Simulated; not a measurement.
# Si₂ (singlet): from Hartree-Fock to the top rungs at distance Si1–Si2 = 7.661 Å, cc-pVDZ, part 2 of 2

Gaussian basis; cc-pVDZ, core rule «outside noble gas», up to 10 orbitals frozen.

**10. CASSCF and NEVPT2, 2 electrons in 2 orbitals**

in.yaml

```yaml
crystal:
  periodic: [false, false, false]
  atoms:
    - {symbol: Si, position_ang: [0.000000, 0.000000, 0.000000]}
    - {symbol: Si, position_ang: [0.000000, 0.000000, 7.661000]}
basis:
  gaussian: {orbitals: cc-pVDZ}
correlation: {method: sc_nevpt2, electrons: outside_noble_gas, active_space: {window: {electrons: 2, orbitals: 2}}}
```

Command:

```sh
> dft run in.yaml --threads 1 --pin off --events-out ev --progress --plain --max-ram 2393MiB
```

Standard output, cut to the lines that bear on the results:

```text
Functional definition: HF
  name "HF"
  cite "Fock, Z. Phys. 61, 126 (1930) doi:10.1007/BF01340294"
  parent pbe
[...]
370 factors; integrals over basis functions are off by at most 9.6e-5 eV
[...]
mean field -15716.59121602 eV, -577.5740741006 hartree, gradient 5.1e-6 eV, S^2 0.000000; 23 other end points of the search recorded, 0 dependent functions left out; unrestricted orbitals would lower it
reference -15716.57904699 eV, -577.5736268971 hartree; 14, 14 occupied and 22, 22 virtual orbitals, 370 factors
state -15717.12590248 eV, -577.5937234656 hartree
state -15717.12590248 eV, -577.5937234656 hartree; corrected -15720.09457056 eV, -577.7028200053 hartree
state -15717.04135190 eV, -577.5906162889 hartree
state -15717.04135190 eV, -577.5906162889 hartree; corrected -15719.64597632 eV, -577.6863344711 hartree
state -15717.12590248 eV, -577.5937234656 hartree; corrected -15720.09457056 eV, -577.7028200053 hartree
state -15717.04046390 eV, -577.5905836557 hartree
state -15717.04046390 eV, -577.5905836557 hartree; corrected -15719.64574430 eV, -577.6863259446 hartree
state -15717.12590248 eV, -577.5937234656 hartree; corrected -15720.09457056 eV, -577.7028200053 hartree
state -15715.57935724 eV, -577.5368889764 hartree
state -15715.57935724 eV, -577.5368889764 hartree; corrected -15722.24081912 eV, -577.7816931852 hartree
state -15715.57935724 eV, -577.5368889764 hartree; corrected -15722.24081912 eV, -577.7816931852 hartree
the orbitals are reached from a further start. From the first start the search ends at -15717.12590248 eV, -577.5937234656 hartree
WARN: the results are in doubt because another end's mean lies 1.547 eV lower, and its corrected mean 2.146 eV higher
Total energy: -15722.24081912 eV, -577.7816931852 hartree
In doubt: another end's mean lies 1.547 eV lower, and its corrected mean 2.146 eV higher
```

Wall time 12 s (1 thread of Arm Neoverse V1, shared host).

From the report: 2 determinants; active occupations 1.00, 1.00. The program marks this result as in doubt; its last lines say why.

**11. CASSCF and MRCISD+Q, 8 electrons in 8 orbitals**

in.yaml

```yaml
crystal:
  periodic: [false, false, false]
  atoms:
    - {symbol: Si, position_ang: [0.000000, 0.000000, 0.000000]}
    - {symbol: Si, position_ang: [0.000000, 0.000000, 7.661000]}
basis:
  gaussian: {orbitals: cc-pVDZ}
correlation: {method: fic_mrcisd_q, electrons: outside_noble_gas, active_space: {window: {electrons: 8, orbitals: 8}, shells: [{species: Si, l: s, shell: 3}, {species: Si, l: p, shell: 3}]}}
```

Same command.

Standard output, cut to the lines that bear on the results:

```text
Functional definition: HF
  name "HF"
  cite "Fock, Z. Phys. 61, 126 (1930) doi:10.1007/BF01340294"
  parent pbe
[...]
609 factors; integrals over basis functions are off by at most 2.5e-8 eV
[...]
mean field -15716.59121421 eV, -577.5740740341 hartree, gradient 9.4e-7 eV, S^2 0.000000; 22 other end points of the search recorded, 0 dependent functions left out; unrestricted orbitals would lower it
reference -15716.59121421 eV, -577.5740740341 hartree; 14, 14 occupied and 22, 22 virtual orbitals, 609 factors
state -15720.55429658 eV, -577.7197146248 hartree
contracted CI cycle   1: correlation 0.00000000 eV, 0.0000000000 hartree, residual 9.43e0 eV
contracted CI cycle   2: correlation -2.71079569 eV, -0.0996199041 hartree, residual 1.78e0 eV
contracted CI cycle   3: correlation -2.79431826 eV, -0.1026893018 hartree, residual 2.35e-1 eV
contracted CI cycle   4: correlation -2.79613763 eV, -0.1027561628 hartree, residual 5.77e-2 eV
contracted CI cycle   5: correlation -2.79624111 eV, -0.1027599653 hartree, residual 1.04e-2 eV
contracted CI cycle   6: correlation -2.79624434 eV, -0.1027600842 hartree, residual 2.19e-3 eV
contracted CI cycle   7: correlation -2.79624450 eV, -0.1027600899 hartree, residual 5.70e-4 eV
state -15720.55429658 eV, -577.7197146248 hartree; corrected -15723.60920531 eV, -577.8319804502 hartree
Total energy: -15723.60920531 eV, -577.8319804502 hartree
Checks for a lower state left out: starts, orbital_swaps
```

It took 6.5 s on 1 thread of Arm Neoverse V1, shared host.

From the report: 1,216 determinants; active occupations 1.96, 1.96, 1.00, 1.00, 1.00, 1.00, 0.04, 0.04.

**12. CASSCF and NEVPT2, 8 electrons in 8 orbitals**

in.yaml

```yaml
crystal:
  periodic: [false, false, false]
  atoms:
    - {symbol: Si, position_ang: [0.000000, 0.000000, 0.000000]}
    - {symbol: Si, position_ang: [0.000000, 0.000000, 7.661000]}
basis:
  gaussian: {orbitals: cc-pVDZ}
correlation: {method: sc_nevpt2, electrons: outside_noble_gas, active_space: {window: {electrons: 8, orbitals: 8}, shells: [{species: Si, l: s, shell: 3}, {species: Si, l: p, shell: 3}]}}
```

Launched as before.

Standard output, cut to the lines that bear on the results:

```text
Functional definition: HF
  name "HF"
  cite "Fock, Z. Phys. 61, 126 (1930) doi:10.1007/BF01340294"
  parent pbe
[...]
609 factors; integrals over basis functions are off by at most 2.5e-8 eV
[...]
mean field -15716.59121421 eV, -577.5740740341 hartree, gradient 9.4e-7 eV, S^2 0.000000; 22 other end points of the search recorded, 0 dependent functions left out; unrestricted orbitals would lower it
reference -15716.59121421 eV, -577.5740740341 hartree; 14, 14 occupied and 22, 22 virtual orbitals, 609 factors
state -15720.55429658 eV, -577.7197146248 hartree
state -15720.55429658 eV, -577.7197146248 hartree; corrected -15722.70485701 eV, -577.7987462631 hartree
Total energy: -15722.70485701 eV, -577.7987462631 hartree
Checks for a lower state left out: starts, orbital_swaps
```

Wall time 5.5 s (1 thread of Arm Neoverse V1, shared host).

From the report: 1,216 determinants; active occupations 1.96, 1.96, 1.00, 1.00, 1.00, 1.00, 0.04, 0.04.

**13. Natural occupations**

Natural occupations of the CASSCF valence state about the gap (report; correlated orbitals 1 to 8): 1.960, 1.960, 1.000, 1.000, 1.000, 0.997, 0.043, 0.040. The count of effectively unpaired electrons, Σ n²(2 − n)², is 4.03; a single determinant of this spin has 0.

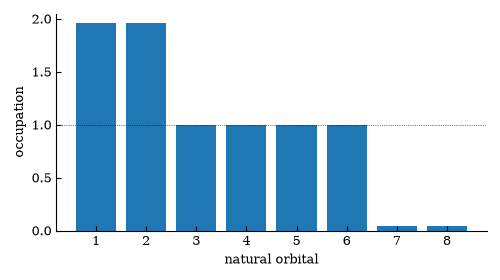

Natural occupations of the CASSCF valence state.

**14. All levels against the top one**

No level here is safe as a reference; UCCSDT(Q) serves as a yardstick only. Rows without a time come out of other runs: HF, MP2 and CCSD of CCSD(T), CCSDT of CCSDT(Q), CASSCF and MRCISD of the multireference runs. The times of RCCSD(T), UCCSD(T) include forces.

Differences are taken before rounding.

| method | energy from the lowest RHF (kJ/mol) | from UCCSDT(Q) (kJ/mol) | time |
| --- | --- | --- | --- |
| RHF | 0.0 | +674.8 |  |
| UHF | -331.2 | +343.7 |  |
| RMP2 | -288.2 | +386.6 |  |
| UMP2 | -567.2 | +107.7 |  |
| CISD | -379.2 | +295.6 | 1.7 s |
| RCCSD | -450.4 | +224.4 |  |
| UCCSD | -667.3 | +7.5 |  |
| RCCSD(T) | -465.2 | +209.6 | 6 s |
| UCCSD(T) | -672.6 | +2.3 | 12 s |
| BCCD(T) | -464.9 | +209.9 | 5.5 s |
| UCCSDT | -674.7 | +0.2 |  |
| UCCSDT(Q) | -674.8 | 0 | 19 s |
| CASSCF valence | -382.4 | +292.5 |  |
| NEVPT2 valence | -589.9 | +85.0 | 5.5 s |
| MRCISD valence | -652.2 | +22.7 |  |
| MRCISD+Q valence | -677.1 | -2.3 | 6.5 s |

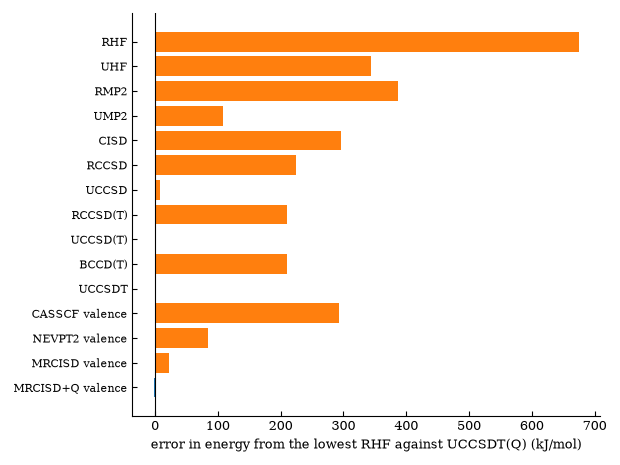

Deviations from UCCSDT(Q), method by method.

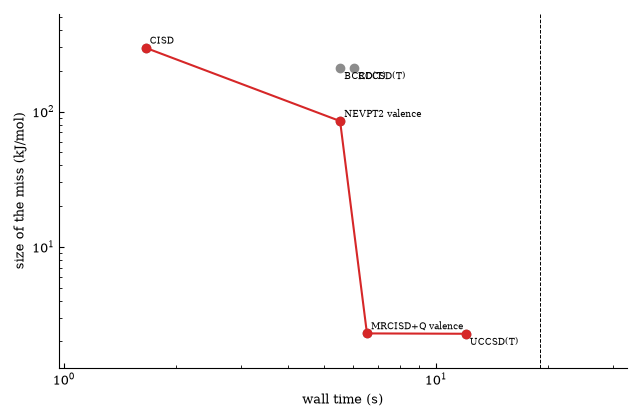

Miss against cost. Red marks the levels that no quicker level drawn beats (of those quicker than the yardstick), and the dashed line is the time of UCCSDT(Q). Times are from a shared host.

Left out of the table: CASSCF pair, NEVPT2 pair, MRCISD pair, MRCISD+Q pair (the active space lost an orbital or holds another state than full CI finds).

The program flags RCCSD(T), BCCD(T) as in doubt (see the logs), so those rows may rest on another solution; read them beside their warnings.

**15. What came out**

The summary covers parts 1 to 2.

```
                       quantity          value
 UCCSDT(Q) below the RHF energy     -6.9943 eV
            RMP2 from UCCSDT(Q)  +386.6 kJ/mol
            UMP2 from UCCSDT(Q)  +107.7 kJ/mol
           RCCSD from UCCSDT(Q)  +224.4 kJ/mol
        RCCSD(T) from UCCSDT(Q)  +209.6 kJ/mol
        UCCSD(T) from UCCSDT(Q)    +2.3 kJ/mol
  NEVPT2 valence from UCCSDT(Q)   +85.0 kJ/mol
MRCISD+Q valence from UCCSDT(Q)    -2.3 kJ/mol
                  T1 diagnostic          0.012
 effectively unpaired electrons           4.03
```

In words: RCCSD(T) misses by +209.6 kJ/mol, 31.1 % of the correlation energy. CCSD(T) misses by +209.6 kJ/mol on the restricted determinant and by +2.3 kJ/mol on the unrestricted one; the two need not hold the same state or core. With 4.0 effectively unpaired electrons against 0 the state is strongly multireference. Warnings: restricted reference is unstable; spin contamination.
